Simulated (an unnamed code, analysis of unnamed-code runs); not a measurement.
# P_Si in SiO2 (P3_121), charge −1, part 2 of 2

How does the lattice of SiO2 (P3_121) respond to P_Si at charge −1, and which states lie at the filling edge? The model is a cell of 72 host atoms with 1 Si taken out and 1 P put in.

unnamed code; plane-wave PAW DFT, PBE; relaxation and single points of a defect supercell at fixed charge in a uniform background.

So far: The structure; Geometry, PBE.

## 3. Levels and charges at this geometry

Level of this step: plane-wave PAW DFT, PBE; single point of a charged defect supercell on the structure relaxed with PBE; PAW set soft_1 (unnamed code).

This run also reports how far each state near the gap is spread.

qm1.point/input.yaml

```yaml
crystal:
  checkpoint: "../qm1.relax_smeared.run"
  host: checkpoint
total_charge: -1
basis:
  ecutwfc: 420
  xc_grid: 2
hamiltonian:
  xc: pbe
  pseudopotentials: { kind: paw, paw: { folder: soft_1 } }
kpoints:
  mp_grid: { grid: [1, 1, 1] }
scf:
  occupations: { method: fermi_dirac, width: 0.01 }
  max_iter: 100
output:
  forces: true
  eigenvalues: true
  charged_corrections:
    epsilon: [2.49, 2.49, 2.52]
    static_epsilon: [4.64, 4.64, 4.86]
    defect_position: [0.261765, 0.261765, 0.5]
  eigenstates: { localisation: true }
  populations: true
  band_densities: [{ bands: [v1, v1] }, { bands: [c1, c1] }]
  write_density: true
  write_potential: true
  volumetric_format: npy
checkpoint:
  read: "../qm1.relax_smeared.run"
  write: "../qm1.point.run"
  compress: false
  write_wavefunctions: false
  write_every: 100000
```

Started as:

```
dft run input.yaml --threads 4 --pin off --max-ram 7536MiB --backend cpu --events-out ev --progress --plain --runs-dir out
```

Numbers of over 12 decimals in the logs are rounded to 6 here.

The log of the run:

```text
[...]
crystal.checkpoint: the structure is that of <dir>, a `relax` run, at its step 9: its result, under pbe at a charge of -1 e; 72 atoms read, 0 with a starting moment; crystal.structure_sha256 for this input is
[...]
Crystal: 72 atoms, lattice volume = 962.188 Å³
Basis set: ecut = 420 eV, 18793 PW (Γ), exchange–correlation on 144×144×150 points (8 copies of the dense FFT grid, shifted against one another)
Bands: 265, of which v1, the nominal top of the filled ones, is band 193 counted from 1 (192 counted from 0)
Symmetry: 1 space group operations
[...]
k-points: 1
[...]
SCF iter   1: F=—  HF=-42685.092616 eV  |F-HF|=—  |Δ(HF+E_count)|=         —  Δρ=1.53e-6  dr2=2.14e-8  ethr=1.75e-11  ⟨swp⟩=4.0  Hψ=634  notcnv=0
[...]
SCF iter   2: F=-42685.092616 eV  HF=-42685.092616 eV  |F-HF|=4.15e-9  |Δ(HF+E_count)|=   2.69e-9  Δρ=6.80e-7  dr2=5.58e-9  ethr=5.54e-12  ⟨swp⟩=9.0  Hψ=1606  notcnv=0
SCF 1 converged in 2 iterations: F = -42685.092616 eV  dr2 = 5.58e-9
[...]
SCF converged after 2 iterations
Free energy (F): -42685.092616 eV
[...]
Internal energy: -42685.092616 eV  (E = F + TS)
E sigma→0 (E₀):  -42685.092616 eV
Fermi energy:    8.204837 eV
[...]
--- Forces (eV/Å), atoms counted from 1 ---
  atom   1  Si    -0.00000694     0.00007358    -0.00017004
  atom   2  Si     0.00068914    -0.00034087     0.00066977
  [... 1 atom left out ...]
  atom   4  O      0.00086060     0.00057443     0.00090773
  [... 4 atoms left out ...]
  atom   9  O      0.00055243     0.00048645     0.00010692
  atom  10  P     -0.00053304    -0.00046837     0.00000540
  [... 1 atom left out ...]
  atom  12  Si    -0.00079976    -0.00005945    -0.00101446
  [... 1 atom left out ...]
  atom  14  O     -0.00013340     0.00069345     0.00020796
  atom  15  O      0.00061608    -0.00053785    -0.00027920
  atom  16  O      0.00045915     0.00075125    -0.00096010
  [... 13 atoms left out ...]
  atom  30  Si    -0.00069521    -0.00025968     0.00075488
  [... 7 atoms left out ...]
  atom  38  Si     0.00037514    -0.00074930    -0.00121004
  [... 34 atoms left out ...]
  max |Σ_I F_I| component: 1.37e-6 eV/Å
[...]
F Makov-Payne    = n/a  (the rows are of the electrons' constant alone; dft place-levels tells what screens the charge)
[...]
--- Band table (eV) ---
[...]
--- Löwdin populations: 72 sites ---
  site symbol       q [e]
     0     Si      2.3120
     1     Si      2.3366
  [... 1 atom left out ...]
     3      O      6.7141
  [... 4 atoms left out ...]
     8      O      6.7138
     9      P      2.9435
  [... 1 atom left out ...]
    11     Si      2.3366
  [... 1 atom left out ...]
    13      O      6.7138
    14      O      6.7554
    15      O      6.7141
  [... 13 atoms left out ...]
    29     Si      2.3390
  [... 7 atoms left out ...]
    37     Si      2.3390
  [... 34 atoms left out ...]
  spilling = 0.014388 (of n_electrons = 386.000000)
--- Band densities, each state counted as filled ---
  window                                       electrons  max residual (eV)  cut levels
  bands: [v1, v1]                               2.000000             2.4e-9           0
  bands: [c1, c1]                               2.000000             3.5e-5           0
```

It took 5.5 s on 4 threads of Arm Neoverse V2, shared host; peak memory 1 GiB; 20 s of CPU time.

States next to the filling edge at the first k-point, on the run's own zero (eigenstates.tsv). The participation number counts the atoms that a state is spread over, of 72; bands count from 0.

```csv
spin,band,energy (eV),occupation,participation,largest share on,share
both,187,1.861,2.00,22.8,O36,0.07
both,188,1.898,2.00,30.8,O61,0.07
both,189,1.969,2.00,35.1,O71,0.05
both,190,1.983,2.00,32.8,O7,0.05
both,191,1.984,2.00,31.0,O49,0.06
both,192,7.426,2.00,62.5,P10,0.04
both,193,8.983,0.00,19.3,P10,0.16
both,194,9.322,0.00,47.9,P10,0.04
both,195,9.579,0.00,50.9,O63,0.04
both,196,9.610,0.00,52.4,P10,0.05
both,197,9.625,0.00,53.7,O52,0.04
```

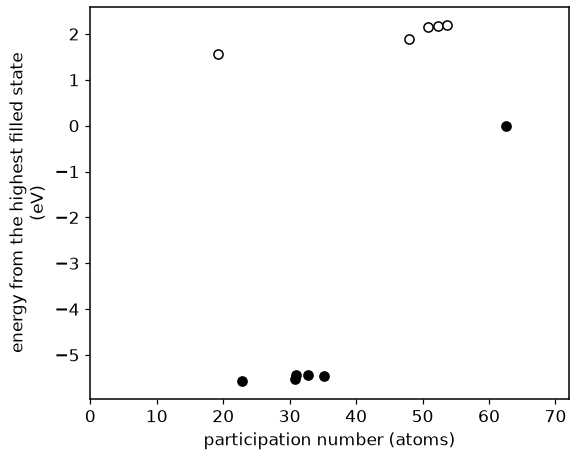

States next to the filling edge at the first k-point: energy against spread. Filled marks are occupied, open marks empty.

Under PBE at the zone centre alone, the highest filled state is spread over 62 of 72 atoms, and the lowest empty one, 1.56 eV above it, is spread over 19 of 72 atoms.

Löwdin populations of the atoms near the centre, and their excess over far atoms of the same element, which can also hold differences between inequivalent host sites (the log counts sites from 0):

```csv
atom,distance from the centre (Å),electrons,excess
P10,0.02,2.944,-
O14,1.56,6.714,-0.044
O9,1.56,6.714,-0.044
O4,1.58,6.714,-0.044
O16,1.58,6.714,-0.044
Si30,3.12,2.339,0.024
Si38,3.12,2.339,0.024
Si2,3.13,2.337,0.022
```

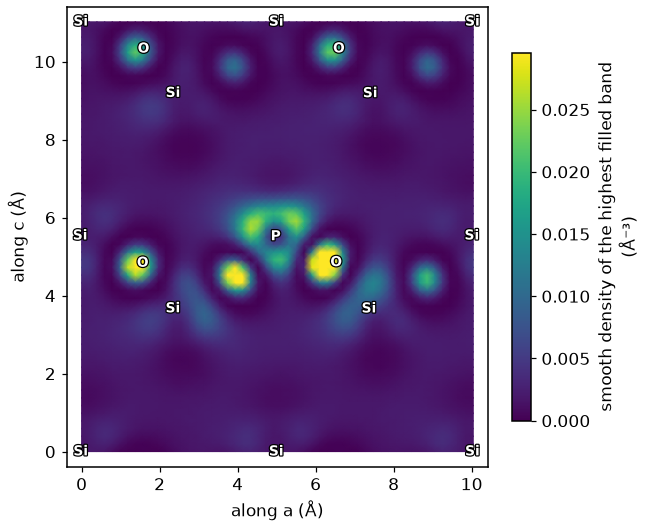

Smooth density of the highest filled band in the ac plane at fractional y = 0.262, through the centre, with atoms of Si and O and P within 0.45 Å of it.

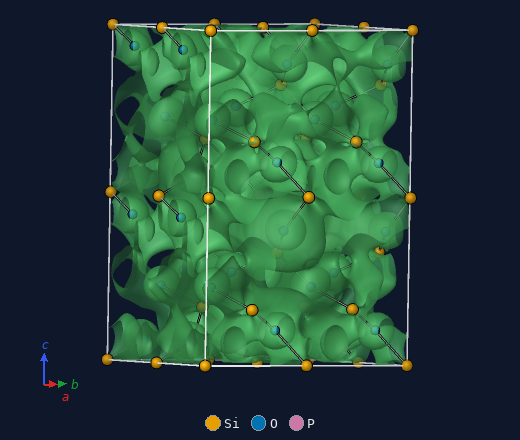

Surface of smooth density of the highest filled band = 0.0018 Å⁻³, which holds about 70 % of the integral of its size. Bonds to atoms that aren't drawn are left out.

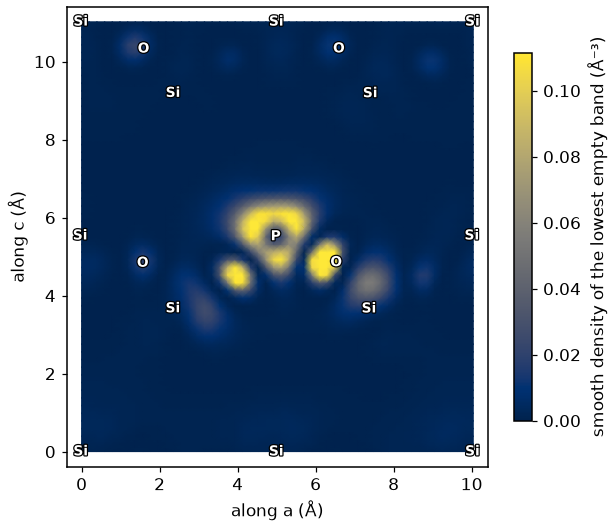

Smooth density of the lowest empty band in the ac plane at fractional y = 0.262, through the centre, with atoms of Si and O and P within 0.45 Å of it.

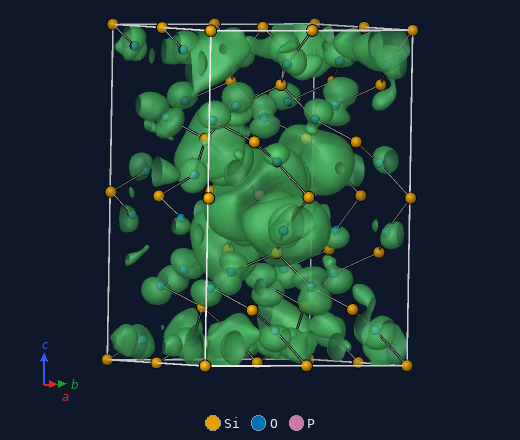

Surface of smooth density of the lowest empty band = 0.0028 Å⁻³, which holds about 70 % of the integral of its size. Bonds to atoms that aren't drawn are left out.

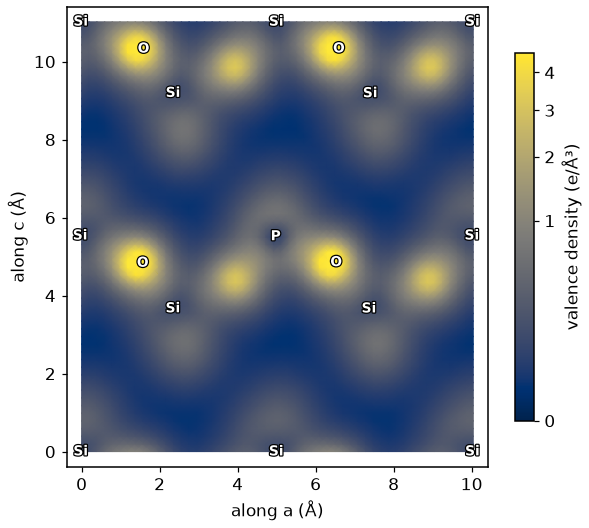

Valence density in the ac plane at fractional y = 0.262, through the centre, with atoms of Si and O and P within 0.45 Å of it. It is the smooth field of the valence electrons, not physical close to the nuclei. The colour scale is stretched toward low values.

From the caveats of place-levels on the PBE run of this state at the zone centre alone, each cut to its opening words:

- charge −1: it parts from the run at its places by a charge that spreads by about 3 Å along one vector (1.5 Å or more is wide), by its potential at epsilon [2.49, 2.49, [...]
- charge −1: its only k-point is the zone centre, where a defect's energies can be off by tenths of an eV or more
- charge −1: its alignment with the host at atomic sites is doubtful: the mean over the far sites moves by -0.0944 eV from their farther parts to their nearer, more than [...]
- charge −1: its displacements don't fall off away from the defect: farther atoms stand 0.03 Å off the host's places

## 4. Summary of results

* charge: −1
* total moment: none, the run has no spin polarisation
* energy gained in the first finished relaxation of this state as set up: 3.03 eV, from the randomly displaced start
* largest displacement from the ideal sites: 0.07 Å
* neighbours of P10: O 1.57, O 1.57, O 1.57, O 1.57, Si 3.13, Si 3.13, Si 3.13, Si 3.13 Å
* move of P10 off its site: 0.02 Å
* highest filled state at the first k-point: spread over 62 of 72 atoms
* lowest empty state at the first k-point: 1.56 eV above it, spread over 19 of 72 atoms

In words: At charge −1 the cell relaxes by 3.03 eV from its start (a figure that depends in part on that start) in its first finished relaxation; after the last one (PBE) atoms stand up to 0.07 Å from the ideal sites; at the first k-point the highest filled state is spread over 62 of 72 atoms and the lowest empty one lies 1.56 eV above it. place-levels (PBE) holds charge −1 at 0 μB. The energy fell by 3.032 eV from the randomly displaced start; against the sites as typed, O9 ends farthest off, by 0.07 Å. Against a neutral run at the same places, place-levels reads the difference in charge as wide (3.05 Å where it is widest against the cell, wide from 1.51 Å); the carrier so read can be that of either run. Keep in mind: sampling at the zone centre alone can move energies of charged and open-shell states by tenths of an eV or more in cells of this size; PBE makes the gap too small and tends to spread out bound carriers.

[Logs are printed without paths, hosts, clocks, repeated set-up lines and the standing remarks that a program may print on its own settings, such as how far it seeks lower states.]

[Hosts, paths, dates, database ids (printed as entryN), source tags and the programs' standing remarks are cut or masked in the printed files.]

[A defect's name tells the site on which it was built; relaxed atoms can leave that site.]

[For some hosts the program warned that the k-mesh of the response run may be too coarse for force constants and the static dielectric constant; such warnings are not shown here.]
